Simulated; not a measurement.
Single-point calculation of CHF2Si

- system: CHF2Si, multiplicity 2
- method: UKS B3LYP-D4/def2-TZVPP

The geometry is a minimum found at another level. The geometry comes from this level: PBE0-D4/def2-TZVP.

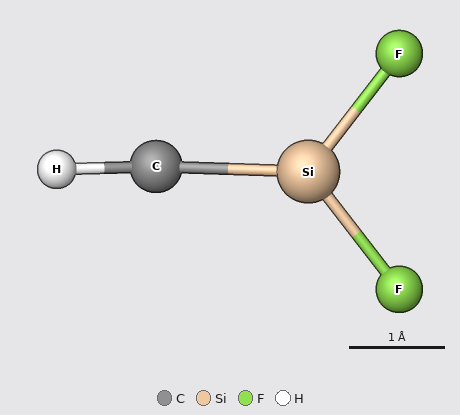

The input geometry (ball-and-stick view, seen on its broad side).

The input:
```yaml
crystal:
  periodic: [false, false, false]
  atoms:
    - {symbol: C, position_ang: [-0.493151, 1.039474, 0.254617]}
    - {symbol: Si, position_ang: [0.201788, -0.431499, -0.098858]}
    - {symbol: F, position_ang: [1.741247, -0.757280, -0.042631]}
    - {symbol: F, position_ang: [-0.416634, -1.539301, -1.031375]}
    - {symbol: H, position_ang: [-1.033240, 1.688606, 0.918248]}
basis:
  gaussian: {orbitals: def2-TZVPP}
magnetization: {spin_polarized: true, initial_magnetization: 1}
hamiltonian: {xc: {name: B3LYP}, dispersion: d4}
```

Hardware: 2 threads of Arm Neoverse V2, 23 GiB of memory available, shared host.

Command:
```bash
dft run in.yaml --threads 2 --pin off --events-out ev --progress --plain --max-ram 4352MiB
```

The program's output:
```
Functional definition: B3LYP
  name "B3LYP"
  cite "Stephens, Devlin, Chabalowski & Frisch, J. Phys. Chem. 98, 11623 (1994) doi:10.1021/j100096a001"
  cite "Becke, Phys. Rev. A 38, 3098 (1988) doi:10.1103/PhysRevA.38.3098"
  cite "Lee, Yang & Parr, Phys. Rev. B 37, 785 (1988) doi:10.1103/PhysRevB.37.785"
  cite "Vosko, Wilk & Nusair, Can. J. Phys. 58, 1200 (1980) doi:10.1139/p80-159"
  parameter a0 = 0.2
  parameter ax = 0.72
  parameter ac = 0.81
  exchange = (1 - a0 - ax)*slater_x + ax*b88_x + a0*exact_x
  correlation = (1 - ac)*vwn_rpa_c + ac*lyp_c
842 factors; their error is unknown
mean field evaluation 1: about -14359.8874 eV, gradient 4.4e1 eV
mean field evaluation 2: about -14345.1068 eV, gradient 6.5e1 eV
mean field evaluation 4: about -14367.6226 eV, gradient 6.5e0 eV
mean field evaluation 8: about -14367.7762 eV, gradient 1.3e-1 eV
mean field evaluation 16: about -14367.8029 eV, gradient 2.4e-3 eV
mean field -14367.80291420 eV, -528.0070182501 hartree, gradient 5.4e-5 eV, S^2 0.760394; 2 other end points of the search recorded, 0 dependent functions left out
reference -14367.80312344 eV, -528.0070259397 hartree; 20, 19 occupied and 129, 130 virtual orbitals, 842 factors
Total energy: -14367.94263096 eV, -528.0121527466 hartree
```

Summary:

| quantity | value |
| --- | --- |
| outcome | converged |
| total energy | −14367.9426 eV |
| mean-field energy | −14367.8031 eV |
| dispersion energy | −0.1395 eV |
| ⟨S²⟩ | 0.760 |
| SCF solution under orbital rotations | stable |
| wall time | 4.3 s (CPU time 8.3 s) |
| peak memory | 0.34 GiB |
